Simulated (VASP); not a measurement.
# CsPbCl3: band edges, masses and strain, part 3 of 8

The runs below take CsPbCl3 at its given cell and follow the band edges through several levels. The start is a cell from a database of measured crystal structures.

VASP 6.6.1, plane waves and PAW; the level of theory is named at each step.

Still holding for the runs below: LASPH is switched on together with spin-orbit coupling, so the change from the scalar run holds both.

So far, least gap on mesh and path (eV): step 3 (bands on a dense mesh, PBEsol) 1.81; step 5 (bands with spin-orbit coupling, PBEsol, spin-orbit coupling) 0.743.

## (6) Effective masses with spin-orbit coupling

Level of this step: PBEsol, spin-orbit coupling; plane waves and PAW (Cs_sv, Pb_d, Cl) (VASP).

The masses are taken again with the coupling, at the edges of the step before.

Contents of INCAR:

```
SYSTEM = CsPbCl3
PREC = Accurate
ENCUT = 400
EDIFF = 1E-08
NELM = 100
ISMEAR = 0
SIGMA = 0.02
LREAL = .FALSE.
ALGO = Normal
GGA = PS
LNONCOLLINEAR = .TRUE.
MAGMOM = 0 0 0 0 0 0 0 0 0 0 0 0 0 0 0
NBANDS = 56
GGA_COMPAT = .FALSE.
LASPH = .TRUE.
LSORBIT = .TRUE.
LORBIT = 11
LWAVE = .FALSE.
LCHARG = .FALSE.
KPAR = 4
```

Contents of POSCAR:

```
CsPbCl3
1.0
    5.6050000000      0.0000000000      0.0000000000
    0.0000000000      5.6050000000      0.0000000000
    0.0000000000      0.0000000000      5.6050000000
Cs Pb Cl
1 1 3
Direct
    0.0000000000      0.0000000000      0.0000000000
    0.5000000000      0.5000000000      0.5000000000
    0.5000000000      0.5000000000      0.0000000000
    0.0000000000      0.5000000000      0.5000000000
    0.5000000000      0.0000000000      0.5000000000
```

Contents of KPOINTS:

```
Automatic mesh
0
Gamma
6 6 6
0 0 0
```

Contents of KPOINTS_OPT:

```
points round the band edges
26
Reciprocal
  0.5000000000   0.5000000000   0.5000000000 1
  0.5000000000   0.5000000000   0.5000000000 1
  0.4928634924   0.5000000000   0.5000000000 1
  0.5071365076   0.5000000000   0.5000000000 1
  0.5000000000   0.4928634924   0.5000000000 1
  0.5000000000   0.5071365076   0.5000000000 1
  0.5000000000   0.5000000000   0.4928634924 1
  0.5000000000   0.5000000000   0.5071365076 1
  0.4732380963   0.5000000000   0.5000000000 1
  0.5267619037   0.5000000000   0.5000000000 1
  0.5000000000   0.4732380963   0.5000000000 1
  0.5000000000   0.5267619037   0.5000000000 1
  0.5000000000   0.5000000000   0.4732380963 1
  0.5000000000   0.5000000000   0.5267619037 1
  0.4928634924   0.5000000000   0.5000000000 1
  0.5071365076   0.5000000000   0.5000000000 1
  0.5000000000   0.4928634924   0.5000000000 1
  0.5000000000   0.5071365076   0.5000000000 1
  0.5000000000   0.5000000000   0.4928634924 1
  0.5000000000   0.5000000000   0.5071365076 1
  0.4732380963   0.5000000000   0.5000000000 1
  0.5267619037   0.5000000000   0.5000000000 1
  0.5000000000   0.4732380963   0.5000000000 1
  0.5000000000   0.5267619037   0.5000000000 1
  0.5000000000   0.5000000000   0.4732380963 1
  0.5000000000   0.5000000000   0.5267619037 1
```

Potentials, in the order of the species: Cs_sv, Pb_d and Cl (PBE family, release 64).

Launch:

```
$ mpirun -np 4 vasp_ncl
```

The program printed:

```text
[... set-up lines as in an earlier step ...]
 entering main loop
       N       E                     dE             d eps       ncg     rms          rms(c)
[... 13 cycles as in an earlier step ...]
DAV:  14    -0.188939303600E+02    0.65051E-06   -0.22596E-06  3480   0.109E-02    0.330E-03
DAV:  15    -0.188939301900E+02    0.16999E-06   -0.45450E-07  3200   0.621E-03    0.119E-03
DAV:  16    -0.188939302422E+02   -0.52179E-07   -0.15045E-07  2936   0.516E-03    0.385E-04
DAV:  17    -0.188939302895E+02   -0.47331E-07   -0.41462E-08  3016   0.154E-03    0.286E-04
DAV:  18    -0.188939302743E+02    0.15234E-07   -0.33319E-09  1680   0.380E-04    0.101E-04
DAV:  19    -0.188939302674E+02    0.68867E-08   -0.16977E-09  1624   0.418E-04
   1 F= -.18893930E+02 E0= -.18893930E+02  d E =-.213661E-35  mag=    -0.0000     0.0000     0.0000
 Start KPOINTS_OPT (optional k-point list driver)
k-point batch [1-20\26]
       N       E                     dE             ncg
DAV:   1     0.122848971369E+04   -0.19972E+05     2240
DAV:   2    -0.550517972886E+04   -0.67337E+04     2608
DAV:   3    -0.658284657930E+04   -0.10777E+04     2904
DAV:   4    -0.663539891551E+04   -0.52552E+02     2648
DAV:   5    -0.663848207659E+04   -0.30832E+01     3120
DAV:   6    -0.663858204360E+04   -0.99967E-01     3208
DAV:   7    -0.663858550299E+04   -0.34594E-02     3192
DAV:   8    -0.663858559293E+04   -0.89944E-04     3200
DAV:   9    -0.663858559705E+04   -0.41198E-05     3208
DAV:  10    -0.663858559728E+04   -0.22229E-06     2200
DAV:  11    -0.663858559729E+04   -0.17772E-07     1880
DAV:  12    -0.663858559729E+04   -0.78489E-09     1608
k-point batch [21-26\26]
       N       E                     dE             ncg
DAV:   1     0.150154283547E+05   -0.58846E+04      672
DAV:   2     0.129843961196E+05   -0.20310E+04      800
DAV:   3     0.126688081331E+05   -0.31559E+03      864
DAV:   4     0.126539070862E+05   -0.14901E+02      800
DAV:   5     0.126531611398E+05   -0.74595E+00      920
DAV:   6     0.126531313477E+05   -0.29792E-01      984
DAV:   7     0.126531306558E+05   -0.69182E-03      920
DAV:   8     0.126531306367E+05   -0.19159E-04      976
DAV:   9     0.126531306360E+05   -0.72412E-06      928
DAV:  10     0.126531306359E+05   -0.42863E-07      648
DAV:  11     0.126531306359E+05   -0.29377E-08      568
```

The job ended after 4.4 min (4 MPI ranks of Intel Xeon 6975P-C (Granite Rapids), shared host; peak memory 2.8 GiB; 17 min of CPU time).

Parts of OUTCAR (step 6):

```text
   NELECT =      44.0000    total number of electrons

 E-fermi :   1.8956

 k-point     1 :       0.0000    0.0000    0.0000
  band No.  band energies     occupation
    ...
     40      -0.9042      1.00000
     41      -0.7811      1.00000
     42      -0.7811      1.00000
     43      -0.7811      1.00000
     44      -0.7811      1.00000
     45       4.9092      0.00000
     46       4.9092      0.00000
     47       5.9018      0.00000
     48       5.9018      0.00000
     49       5.9018      0.00000
    ...

  Total        0.0728549      0.0728549      0.0728549      0.0000000      0.0000000      0.0000000
  in kB        0.6628917      0.6628917      0.6628917      0.0000000      0.0000000      0.0000000
  external PRESSURE =       0.6628917 kB  Pullay stress =       0.0000000 kB

 POSITION                                       TOTAL-FORCE (eV/Angst)
 -----------------------------------------------------------------------------------
      0.00000      0.00000      0.00000         0.000000      0.000000      0.000000
      2.80250      2.80250      2.80250         0.000000      0.000000      0.000000
      2.80250      2.80250      0.00000         0.000000      0.000000      0.000000
      0.00000      2.80250      2.80250         0.000000      0.000000      0.000000
      2.80250      0.00000      2.80250         0.000000      0.000000      0.000000
 -----------------------------------------------------------------------------------
    total drift:                               -0.000000      0.000000     -0.000000

  FREE ENERGIE OF THE ION-ELECTRON SYSTEM (eV)
  ---------------------------------------------------
  free  energy   TOTEN  =       -18.8939302674 eV

  energy  without entropy=      -18.8939302674  energy(sigma->0) =      -18.89393027

 Spin-Orbit-Coupling matrix elements
 Ion:    1  E_soc:     -0.3241820
 Ion:    2  E_soc:     -0.7091265
 Ion:    3  E_soc:     -0.0044716
 Ion:    4  E_soc:     -0.0044716
 Ion:    5  E_soc:     -0.0044716

 magnetization (x)
# of ion       s       p       d       tot
------------------------------------------
    1       -0.000  -0.000   0.000  -0.000
    2        0.000   0.000  -0.000  -0.000
    3        0.000   0.000   0.000   0.000
    4        0.000   0.000   0.000   0.000
    5        0.000   0.000   0.000   0.000
--------------------------------------------------
tot          0.000  -0.000  -0.000   0.000

 magnetization (y)
# of ion       s       p       d       tot
------------------------------------------
    1        0.000  -0.000  -0.000  -0.000
    2        0.000  -0.000   0.000  -0.000
    3       -0.000  -0.000   0.000  -0.000
    4       -0.000   0.000   0.000  -0.000
    5       -0.000   0.000   0.000  -0.000
--------------------------------------------------
tot         -0.000  -0.000  -0.000  -0.000

 magnetization (z)
# of ion       s       p       d       tot
------------------------------------------
    1       -0.000   0.000  -0.000   0.000
    2        0.000   0.000   0.000   0.000
    3       -0.000   0.000   0.000  -0.000
    4       -0.000   0.000   0.000  -0.000
    5        0.000   0.000   0.000   0.000
--------------------------------------------------
tot          0.000   0.000   0.000   0.000

[... 9 parts as in an earlier step ...]

[... 8 further parts left out ...]
```

Numbers from this step:

```
SCF cycles   : 19
Fermi energy : 1.896 eV
pressure     : 0.06629 GPa
```

The spin moment in the PAW sphere vanishes on all atoms.

On-site spin-orbit energy by atom:

```csv
atom,on-site spin-orbit energy (eV)
Cs1,-0.324
Pb2,-0.709
Cl3,-0.004
Cl4,-0.004
Cl5,-0.004
```

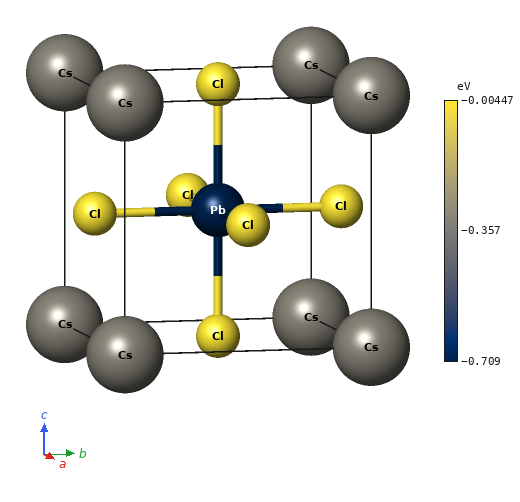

Atoms coloured by on-site spin-orbit energy. Some periodic images of atoms are drawn too.

Central differences; holes have negative curvature. Effective masses along the Cartesian axes:

```csv
edge,band from the gap,direction,step (Å⁻¹),mass (electron masses)
VBM,-1,x,0.008,-0.133
VBM,-2,x,0.008,-0.133
VBM,-1,y,0.008,-0.133
VBM,-2,y,0.008,-0.133
VBM,-1,z,0.008,-0.133
VBM,-2,z,0.008,-0.133
VBM,-1,x,0.03,-0.1381
VBM,-2,x,0.03,-0.1381
VBM,-1,y,0.03,-0.1381
VBM,-2,y,0.03,-0.1381
VBM,-1,z,0.03,-0.1381
VBM,-2,z,0.03,-0.1381
CBM,1,x,0.008,0.1488
CBM,2,x,0.008,0.1488
CBM,1,y,0.008,0.1488
CBM,2,y,0.008,0.1488
CBM,1,z,0.008,0.1488
CBM,2,z,0.008,0.1488
CBM,1,x,0.03,0.1551
CBM,2,x,0.03,0.1551
CBM,1,y,0.03,0.1551
CBM,2,y,0.03,0.1551
CBM,1,z,0.03,0.1551
CBM,2,z,0.03,0.1551
```

(Part 3 of 8 ends here.)

[Lines on the potential files, build, host, timing and source positions are cut from VASP's logs without a mark.]

[Logs are printed without paths, hosts, clocks, repeated set-up lines and the standing remarks that a program may print on its own settings, such as how far it seeks lower states.]

[Hosts, paths, dates, database ids (printed as entryN), source tags and the programs' standing remarks are cut or masked in the printed files.]

[In band tables of VASP the shares of atoms and orbitals are scaled to a sum of 1 inside the atoms' spheres.]
